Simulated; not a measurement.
# Charge states of V_Cl in LiCl

A Cl vacancy (V_Cl) in LiCl (Fm3̄m), in a supercell of 54 atoms. The total energies were computed with PBE. Formation energies are given under Cl-rich conditions. Each straight piece belongs to one charge state, whose charge is the slope; dots mark the transition levels.

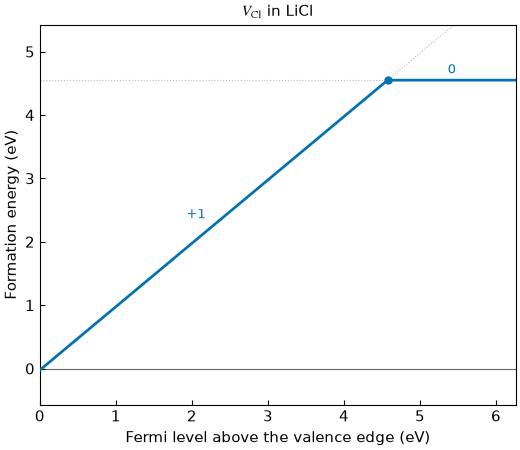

## Read from the plot

1. Which charge state is the lowest with the Fermi level 1.3 eV above the valence edge, and what does the defect cost there?
2. Where is the level ε(+1/0)?
3. Does it act as a donor or an acceptor when the Fermi level is in the middle of the gap?

## Answers

1. +1, at 1.28 eV.
2. 4.57 eV above the valence edge, which is 1.69 eV below the conduction edge.
3. As a donor: it is positively charged.

Charge states from +1 to 0 were run. The corrections for finite cell size reach 0.05 eV. PBE gives a gap of 6.26 eV, probably less than the measured one, and it can misplace deep levels by an eV or more. Compounds other than the host aren't considered in these limits.

Measured cost of this study's runs, whether or not they are used above, all on 4 threads of Intel Xeon Platinum 8488C (Sapphire Rapids), shared host:

| run | level | formula | atoms | charge | k-mesh | cutoff | wall time |
| --- | --- | --- | --- | --- | --- | --- | --- |
| relaxation of atoms | PBE | Li27Cl26 | 53 | +1 | 1×1×1 | 420 eV | 9.7 s |
| relaxation of atoms | PBE, spin-polarised | Li27Cl26 | 53 | 0 | 1×1×1 | 420 eV | 17 s |
| SCF and bands | PBE | LiCl | 2 | 0 | 3×3×3 | 420 eV | 0.44 s |
| SCF, from a saved state | PBE | Li27Cl26 | 53 | +1 | 2×2×2 | 420 eV | 31 s |
| SCF, from a saved state | PBE, spin-polarised | Li27Cl26 | 53 | 0 | 2×2×2 | 420 eV | 61 s |
| SCF and fields at the nuclei, from a saved state | PBE, spin-polarised | Li27Cl26 | 53 | 0 | 2×2×2 | 420 eV | 63 s |
| SCF and bands | PBE | LiCl | 2 | 0 | 6×6×6 | 420 eV | 0.62 s |
| place-levels (post-processing) | PBE | Li27Cl26 | 53 | 0 | – | – | 0.17 s |

Each time is that of one step. Some steps read the files of earlier runs, which need not all be listed here.
